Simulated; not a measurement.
**CuO: single-point calculation**

The run: single-point calculation of CuO (16 atoms in the cell). Method and program: DFT PBE+U, scalar-relativistic, plane waves, PAW, Ueff = 4 eV on Cu d, no spin polarisation.

The structure derives from a Materials Project entry. It belongs to a series of runs on one base structure; here: the relaxed cell repeated 4 times. Figures and captions count atoms from 1; the log counts them from 0 in places.

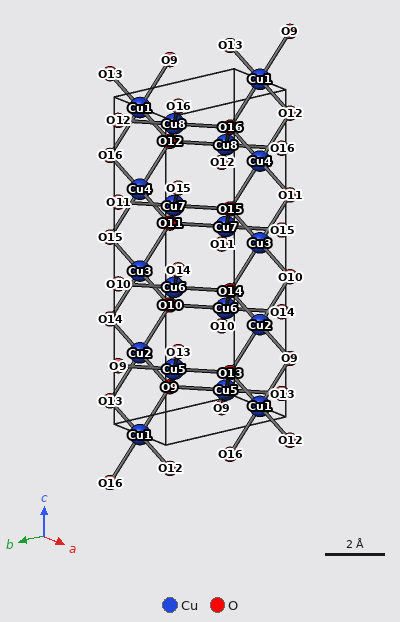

Fig. 1: The structure as given in the input (ball-and-stick view of the cell of the calculation, seen at an oblique angle; neighbours outside the cell are drawn fainter; atoms are numbered from 1 in the order of the input). An atom can appear more than once, as a periodic image.

## Input file
```yaml
crystal:
  lattice:
    - [-2.0891997918, -2.101767403, 0.0]
    - [0.0, 0.0, -5.1736067426]
    - [8.3567991672, -8.4070696118, 0.0]
  atoms:
    - { symbol: Cu, position: [0.5, 0.0, 0.0] }
    - { symbol: Cu, position: [0.5, 0.0, 0.25] }
    - { symbol: Cu, position: [0.5, 0.0, 0.5] }
    - { symbol: Cu, position: [0.5, 0.0, 0.75] }
    - { symbol: Cu, position: [1.0, 0.5, 0.125] }
    - { symbol: Cu, position: [1.0, 0.5, 0.375] }
    - { symbol: Cu, position: [1.0, 0.5, 0.625] }
    - { symbol: Cu, position: [1.0, 0.5, 0.875] }
    - { symbol: O, position: [0.5, 0.75, 0.125] }
    - { symbol: O, position: [0.5, 0.75, 0.375] }
    - { symbol: O, position: [0.5, 0.75, 0.625] }
    - { symbol: O, position: [0.5, 0.75, 0.875] }
    - { symbol: O, position: [0.5, 0.25, 0.125] }
    - { symbol: O, position: [0.5, 0.25, 0.375] }
    - { symbol: O, position: [0.5, 0.25, 0.625] }
    - { symbol: O, position: [0.5, 0.25, 0.875] }
basis:
  ecutwfc: 420
kpoints:
  mp_grid: { grid: [16, 9, 4] }
hamiltonian:
  xc: pbe
  hubbard: { sites: [{ species: Cu, l: d, u_eff: 4.0 }] }
scf:
  occupations: { method: gaussian, width: 0.15 }
output:
  forces: true
  stress: true
  eigenvalues: true
  write_density: true
  write_potential: true
  elf: true
  volumetric_format: npy
```

Hardware: 2 threads of Arm Neoverse V2, 24 GiB of memory available, shared host.

Launched with:
```bash
dft run input.yaml --threads 2 --pin off --max-ram 5120MiB --backend cpu --events-out ev --progress --plain --runs-dir out
```

## The program's output
```
Cu: projections on atomic orbitals take those of the free atom [Ne] 3s2 3p6 3d10 4s1, of charge +0.00 (hamiltonian.pseudopotentials.projection_atoms); the dataset's partial waves leave at most 2.0e-6 of an orbital's norm unspanned inside its sphere
O: projections on atomic orbitals take those of the free atom [He] 2s2 2p4, of charge +0.00 (hamiltonian.pseudopotentials.projection_atoms); the dataset's partial waves leave at most 1.9e-8 of an orbital's norm unspanned inside its sphere
Engine: dft, aarch64-unknown-linux-gnu
Pseudopotentials: kind: paw
Pseudopotential: Cu, paw, valence charge 19, recommended cutoff 420 eV (normal), Cu.paw
Pseudopotential: O, paw, valence charge 6, recommended cutoff 420 eV (normal), O.paw
Functional definition: PBE
  parameter kappa = 0.804
  parameter beta = 0.06672455060314922
  exchange = pbe_x(kappa = kappa, mu = beta*pi^2/3)
  correlation = pbe_c(beta = beta)
Crystal: 16 atoms, lattice volume = 181.739 Å³
Basis set: ecut = 420 eV, 3511 PW (Γ), exchange–correlation on 40×72×160 points (8 copies of the dense FFT grid, shifted against one another)
Bands: 120, of which v1, the nominal top of the filled ones, is band 100 counted from 1 (99 counted from 0)
Symmetry: 16 space group operations
Space group: Cccm (ITA 66), of the structure as read, at distance tolerance 5.7e-5 Å
k-points: 170 of 576
Non-local potential: Cu, projectors of the file, l = 0: 3, l = 1: 2, l = 2: 3, l = 3: 1
Non-local potential: O, projectors of the file, l = 0: 2, l = 1: 2, l = 2: 1
PAW form: soft (Blöchl's): semilocal exchange-correlation on the pseudo side does not see the compensation charge
PAW one-centre angular grid: Cu, 590 points (default); XC on 64 Gauss nodes
PAW one-centre angular grid: O, 110 points (default); XC on 64 Gauss nodes
Initial density: superposition of atomic densities (chi_scale 0.1, normalization cell, long waves of neutral atoms under a Hubbard term (reshape's long-wave potential 0.00 eV rms, cloud 1.98 Å wide))
Initial wavefunctions: pseudopotential atomic-orbital guess
Functional: x = pbe(κ = 0.804, μ = 0.2195149727645171), c = pbe(β = 0.06672455060314922)
SCF iter   1: F=—  HF=-57522.211161 eV  |F-HF|=—  |Δ(HF+E_count)|=         —  Δρ=7.36e-2  dr2=6.60e0  ethr=3.10e-3  ⟨swp⟩=5.1  Hψ=63424  notcnv=0  defer=411
preconditioner: auto → LDOS  [metal: Δε(μ)=0.002 eV  Ē_g=11.964 eV  σ=0.150 eV  W_gap=0.01  n_scr=72 (ndim 8)  ℏωp=32.1 eV  f_vac=0.014  D(μ)=7.05/eV (n_scr^D=56)  β→1.0]
SCF iter   2: F=—  HF=-57530.273364 eV  |F-HF|=—  |Δ(HF+E_count)|=    8.06e0  Δρ=1.83e-1  dr2=3.53e1  ethr=3.10e-3  ⟨swp⟩=3.0  Hψ=43803  notcnv=0  defer=1611  recentre
SCF iter   3: F=—  HF=-57522.645134 eV  |F-HF|=—  |Δ(HF+E_count)|=    7.63e0  Δρ=4.32e-2  dr2=1.92e0  ethr=3.10e-3  ⟨swp⟩=3.0  Hψ=43425  notcnv=0  defer=1469
SCF iter   4: F=—  HF=-57522.918012 eV  |F-HF|=—  |Δ(HF+E_count)|=   2.73e-1  Δρ=2.33e-2  dr2=3.03e-1  ethr=9.59e-4  ⟨swp⟩=2.0  Hψ=31572  notcnv=0  defer=1568
SCF iter   5: F=—  HF=-57523.122629 eV  |F-HF|=—  |Δ(HF+E_count)|=   2.05e-1  Δρ=6.20e-3  dr2=2.05e-2  ethr=1.52e-4  ⟨swp⟩=2.0  Hψ=30755  notcnv=0  defer=1568
SCF iter   6: F=—  HF=-57523.132636 eV  |F-HF|=—  |Δ(HF+E_count)|=   1.00e-2  Δρ=4.11e-3  dr2=1.66e-2  ethr=1.03e-5  ⟨swp⟩=2.0  Hψ=29025  notcnv=0  defer=1568
SCF iter   7: F=—  HF=-57523.137727 eV  |F-HF|=—  |Δ(HF+E_count)|=   5.09e-3  Δρ=7.06e-3  dr2=6.28e-2  ethr=8.28e-6  ⟨swp⟩=2.0  Hψ=29253  notcnv=0  defer=1568  recentre
SCF iter   8: F=—  HF=-57523.132088 eV  |F-HF|=—  |Δ(HF+E_count)|=   5.64e-3  Δρ=1.17e-3  dr2=1.08e-3  ethr=8.28e-6  ⟨swp⟩=2.0  Hψ=30512  notcnv=0  defer=1544
SCF iter   9: F=—  HF=-57523.132076 eV  |F-HF|=—  |Δ(HF+E_count)|=   1.19e-5  Δρ=3.09e-4  dr2=3.53e-5  ethr=5.42e-7  ⟨swp⟩=2.4  Hψ=29069  notcnv=0  defer=1544
SCF iter  10: F=—  HF=-57523.132121 eV  |F-HF|=—  |Δ(HF+E_count)|=   4.57e-5  Δρ=1.33e-4  dr2=1.90e-5  ethr=1.77e-8  ⟨swp⟩=2.0  Hψ=29036  notcnv=0  defer=1544
SCF iter  11: F=—  HF=-57523.132121 eV  |F-HF|=—  |Δ(HF+E_count)|=   3.42e-7  Δρ=4.06e-5  dr2=1.48e-6  ethr=9.49e-9  ⟨swp⟩=2.5  Hψ=26739  notcnv=0  defer=1544
SCF iter  12: F=—  HF=-57523.132122 eV  |F-HF|=—  |Δ(HF+E_count)|=   3.94e-7  Δρ=2.91e-5  dr2=7.91e-7  ethr=7.40e-10  ⟨swp⟩=2.0  Hψ=31453  notcnv=0  defer=1544
SCF iter  13: F=-57523.132121 eV  HF=-57523.132121 eV  |F-HF|=7.55e-9  |Δ(HF+E_count)|=   1.82e-7  Δρ=6.59e-6  dr2=3.01e-8  ethr=5.00e-11  ⟨swp⟩=11.4  Hψ=142049  notcnv=0
SCF 1 converged in 13 iterations: F = -57523.132121 eV  dr2 = 3.01e-8
  greatest PAW one-centre occupation: 1.000 electrons in one spin orbital (limit 2), on the Cu atom at site 7 (counted from 0), in its partial waves of l = 0
```

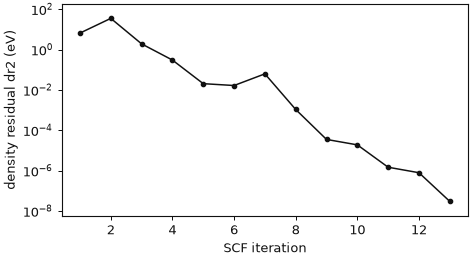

Fig. 2: Convergence of the self-consistent field: density residual dr2 against the SCF iteration. The residual falls unevenly and jumps up by a factor of two or more 2 times on the way down.

```
SCF converged after 13 iterations
Free energy (F): -57523.132121 eV
Harris-Foulkes:  -57523.132121 eV  (|F-HF|=7.55e-9)
Internal energy: -57523.043265 eV  (E = F + TS)
E sigma→0 (E₀):  -57523.087693 eV
Entropy (-TS):   -0.088856 eV (-5.553 meV/atom)
Fermi energy:    10.004639 eV
--- Per-component energies (eV) ---
  E_band       = -3863.491199
  E_kinetic    = 3767.019401
  E_local      = -41077.176627  (includes V_loc(G=0)·N_el)
  E_nonlocal   = 3537.929018
  E_hartree    = 17812.680523
  E_xc         = -1289.693732
  E_vxc        = -1654.984918  (∫ρ·V_xc dr)
  E_hubbard    = 6.663224  (on-site DFT+U / exact-exchange correction)
  E_vhub       = -138.616073  (the Hubbard potential's part of the band-sum identity)
  E_paw        = -14579.836219  (= ΣΔE_a)
  E_vpaw       = -3923.063791  (= ΣTr[D̂ρ^β])
  E_aug_tail   = 0.021938  (compensation charges beyond the density's cutoff)
  E_ewald      = -25700.650791
  E_smearing   = -0.088856  (= −TS)
  E_closure    = 0.000000  (closes the sum)
  Σ components = -57523.132121   (vs F -57523.132121, Δ=0.00e0)
--- Forces (eV/Å), atoms counted from 1 ---
  atom   1  Cu     0.00000000     0.00000000     0.00000000
  atom   2  Cu     0.00000000    -0.00000000    -0.00000000
  atom   3  Cu    -0.00000000     0.00000000    -0.00000000
  atom   4  Cu    -0.00000000    -0.00000000     0.00000000
  atom   5  Cu     0.00000000     0.00000000    -0.00000000
  atom   6  Cu    -0.00000000     0.00000000    -0.00000000
  atom   7  Cu    -0.00000000     0.00000000    -0.00000000
  atom   8  Cu     0.00000000     0.00000000    -0.00000000
  atom   9  O     -0.00000000    -0.00000000    -0.00006520
  atom  10  O      0.00000000     0.00000000    -0.00006520
  atom  11  O      0.00000000    -0.00000000    -0.00006520
  atom  12  O      0.00000000     0.00000000    -0.00006520
  atom  13  O      0.00000000     0.00000000     0.00006520
  atom  14  O      0.00000000     0.00000000     0.00006520
  atom  15  O     -0.00000000    -0.00000000     0.00006520
  atom  16  O     -0.00000000    -0.00000000     0.00006520
  max |Σ_I F_I| component: 6.94e-18 eV/Å
--- Stress (GPa, compression-positive) ---
       -0.013085       0.000435      -0.000000
        0.000435      -0.078665       0.000000
       -0.000000       0.000000       0.057107
  P = ⅓ Tr σ = -0.0115 GPa (-0.115 kbar)
--- Band table (eV; the first three rows and the last of 170) ---
  k-point 0: bands = ["-101.7453", "-101.7450", "-101.7449", "-101.7447", "-101.7447", "-101.7447", "-101.7447", "-101.7447", "-59.2509", "-59.2457", "-59.2457", "-59.2403", "-59.2403", "-59.2400", "-59.2400", "-59.2397", "-59.2268", "-59.2257", "-59.2257", "-59.2237", "-59.2231", "-59.2219", "-59.2219", "-59.2216", "-58.9287", "-58.9245", "-58.9245", "-58.9200", "-58.9200", "-58.9197", "-58.9197", "-58.9193", "-9.3860", "-9.1201", "-9.1201", "-8.8317", "-8.0887", "-8.0480", "-8.0480", "-8.0002", "2.0363", "2.5385", "2.5385", "3.1229", "3.2586", "4.3629", "4.3693", "4.3693", "4.4221", "4.4221", "4.5084", "4.5201", "4.6843", "4.6843", "4.8775", "5.4873", "5.5349", "5.7297", "5.7495", "5.7495", "5.8060", "5.8726", "5.8726", "5.9676", "5.9929", "6.2089", "6.2089", "6.3181", "6.3181", "6.3272", "6.4542", "6.4542", "6.4745", "6.4873", "6.5529", "6.5742", "6.5742", "6.6365", "6.6429", "6.6452", "6.7370", "6.7370", "6.7692", "6.9071", "6.9080", "7.4474", "7.5045", "7.5045", "7.5448", "7.7143", "7.7519", "7.7519", "7.8459", "7.8459", "7.8898", "8.2000", "10.1625", "10.1625", "10.2573", "10.5110", "10.5939", "10.5939", "10.6663", "10.6812", "11.5607", "13.2073", "13.2073", "14.1940", "16.1073", "16.1400", "16.1400", "16.4375", "16.7097", "17.5343", "18.2471", "18.2471", "20.3836", "20.3836", "21.1806", "22.2975"]
  k-point 1: bands = ["-101.7452", "-101.7450", "-101.7449", "-101.7448", "-101.7448", "-101.7447", "-101.7447", "-101.7447", "-59.2505", "-59.2477", "-59.2437", "-59.2407", "-59.2402", "-59.2401", "-59.2399", "-59.2397", "-59.2267", "-59.2261", "-59.2251", "-59.2240", "-59.2228", "-59.2222", "-59.2218", "-59.2216", "-58.9284", "-58.9261", "-58.9228", "-58.9203", "-58.9200", "-58.9198", "-58.9195", "-58.9194", "-9.3664", "-9.2242", "-9.0128", "-8.8546", "-8.0859", "-8.0645", "-8.0304", "-8.0040", "2.0725", "2.3389", "2.7485", "3.0705", "3.3467", "3.9612", "4.3463", "4.3562", "4.4111", "4.4983", "4.5277", "4.6169", "4.7549", "4.8618", "4.9027", "5.4632", "5.5568", "5.6894", "5.6973", "5.7270", "5.8238", "5.8552", "5.9477", "6.0076", "6.0489", "6.1298", "6.1521", "6.2865", "6.3367", "6.4050", "6.4371", "6.4572", "6.4588", "6.4949", "6.5043", "6.5440", "6.5856", "6.6013", "6.6188", "6.6359", "6.6767", "6.7998", "6.8130", "6.8243", "7.0586", "7.4711", "7.5052", "7.5248", "7.5340", "7.5698", "7.6758", "7.7436", "7.9005", "7.9085", "7.9377", "8.1694", "10.1526", "10.2388", "10.2605", "10.5176", "10.5625", "10.6020", "10.6247", "10.6686", "11.7044", "12.6129", "13.8125", "14.2749", "15.5790", "15.6097", "16.5792", "16.7018", "17.3390", "17.4387", "17.5487", "19.0250", "19.3075", "20.6690", "21.4615", "22.5502"]
  k-point 2: bands = ["-101.7451", "-101.7451", "-101.7449", "-101.7449", "-101.7447", "-101.7447", "-101.7447", "-101.7447", "-59.2494", "-59.2494", "-59.2419", "-59.2419", "-59.2402", "-59.2402", "-59.2398", "-59.2398", "-59.2265", "-59.2265", "-59.2246", "-59.2246", "-59.2225", "-59.2225", "-59.2217", "-59.2217", "-58.9275", "-58.9275", "-58.9213", "-58.9213", "-58.9199", "-58.9199", "-58.9194", "-58.9194", "-9.3101", "-9.3101", "-8.9189", "-8.9189", "-8.0776", "-8.0776", "-8.0148", "-8.0148", "2.1771", "2.1771", "2.9368", "2.9368", "3.5889", "3.5889", "4.3449", "4.3449", "4.4596", "4.4596", "4.5623", "4.5623", "4.8180", "4.8180", "5.2918", "5.2918", "5.6215", "5.6215", "5.6610", "5.6610", "5.8944", "5.8944", "5.9844", "5.9844", "6.0560", "6.0560", "6.2516", "6.2516", "6.3636", "6.3636", "6.3641", "6.3641", "6.5156", "6.5156", "6.5485", "6.5485", "6.5584", "6.5584", "6.6223", "6.6223", "6.7026", "6.7026", "6.8359", "6.8359", "7.2961", "7.2961", "7.4989", "7.4989", "7.5913", "7.5913", "7.6409", "7.6409", "7.9181", "7.9181", "8.0799", "8.0799", "10.1934", "10.1934", "10.4326", "10.4326", "10.5358", "10.5358", "10.6508", "10.6508", "12.0866", "12.0866", "14.2767", "14.2767", "15.2633", "15.2633", "16.9722", "16.9722", "17.1542", "17.1542", "18.2797", "18.2797", "19.8497", "19.8497", "22.4581", "22.4581"]
  k-point 169: bands = ["-101.7450", "-101.7450", "-101.7449", "-101.7449", "-101.7440", "-101.7440", "-101.7440", "-101.7440", "-59.2509", "-59.2509", "-59.2504", "-59.2504", "-59.2487", "-59.2487", "-59.2413", "-59.2413", "-59.2233", "-59.2233", "-59.2229", "-59.2229", "-59.2226", "-59.2226", "-59.2225", "-59.2225", "-58.9285", "-58.9285", "-58.9281", "-58.9281", "-58.9268", "-58.9268", "-58.9207", "-58.9207", "-8.5728", "-8.5728", "-8.2230", "-8.2230", "-8.2124", "-8.2124", "-8.1261", "-8.1261", "3.4281", "3.4281", "3.6418", "3.6418", "3.9580", "3.9580", "4.0163", "4.0163", "4.3022", "4.3022", "4.3192", "4.3192", "4.4304", "4.4304", "4.4904", "4.4904", "4.6615", "4.6615", "5.1492", "5.1492", "5.9326", "5.9326", "5.9640", "5.9640", "6.0129", "6.0129", "6.0134", "6.0134", "6.1372", "6.1372", "6.2738", "6.2738", "6.5349", "6.5349", "6.5889", "6.5889", "6.6440", "6.6440", "6.6914", "6.6914", "6.7467", "6.7467", "7.1787", "7.1787", "7.3121", "7.3121", "7.4336", "7.4336", "7.4687", "7.4687", "7.7243", "7.7243", "7.7251", "7.7251", "7.9145", "7.9145", "9.2891", "9.2891", "9.7062", "9.7062", "9.7148", "9.7148", "10.3425", "10.3425", "14.3852", "14.3852", "14.6969", "14.6969", "15.0111", "15.0111", "15.9839", "15.9839", "18.8329", "18.8329", "19.4722", "19.4722", "20.4283", "20.4283", "20.9059", "20.9059"]
Occupation matrices written to [file]
```

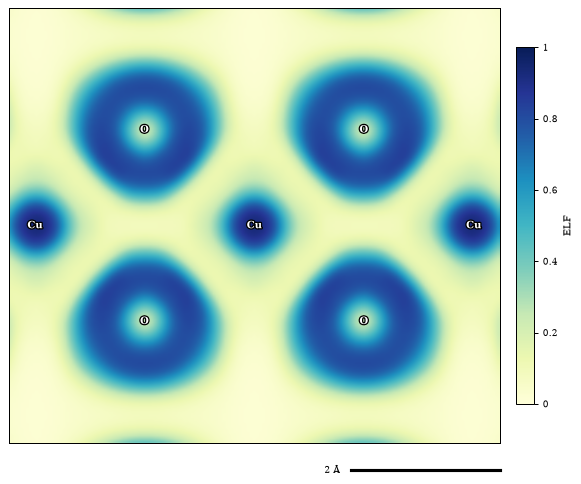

Fig. 3: Electron localisation function on the (001) plane of the calculation cell. Cu–O (1.97 Å): the ELF is about 0.20 at the midpoint (no shared pair; the contact is polar). The strong features right at Cu lie inside the PAW spheres (semicore, d or f shells) and say nothing about bonding. The fields are those of the smooth PAW valence density.

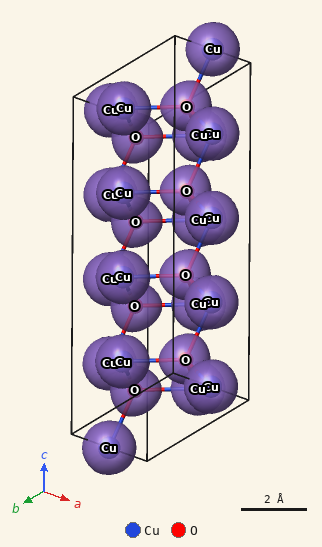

Fig. 4: Isosurface of the valence electron density at 0.8 e/Å³ (purple), seen at an oblique angle. Sticks mark near contacts. The outline is the calculation cell. At this value the density breaks into separate islands; it holds about 85 % of the electrons treated as valence (semicore included). It is pinched off along the Cu–O (1.97 Å) contacts. On the grid the lowest density along these lines, outside the cores, is 0.62 e/Å³ (Cu–O, 1.97 Å).

## Results in brief

```csv
quantity,value
outcome,converged
space group (tolerance 0.01 Å),Cccm (66)
electrons treated,200
free energy,−57523.1321 eV
Fermi energy,10.005 eV
gap on the k-point mesh,none (metallic)
pressure,−0.01 GPa
largest force (length of the vector),under 0.001 eV/Å
wall time,3.2 min (CPU time 6.3 min)
peak memory,3.9 GiB
```

## Notes

The run has no spin polarisation, so a magnetic state may lie lower.
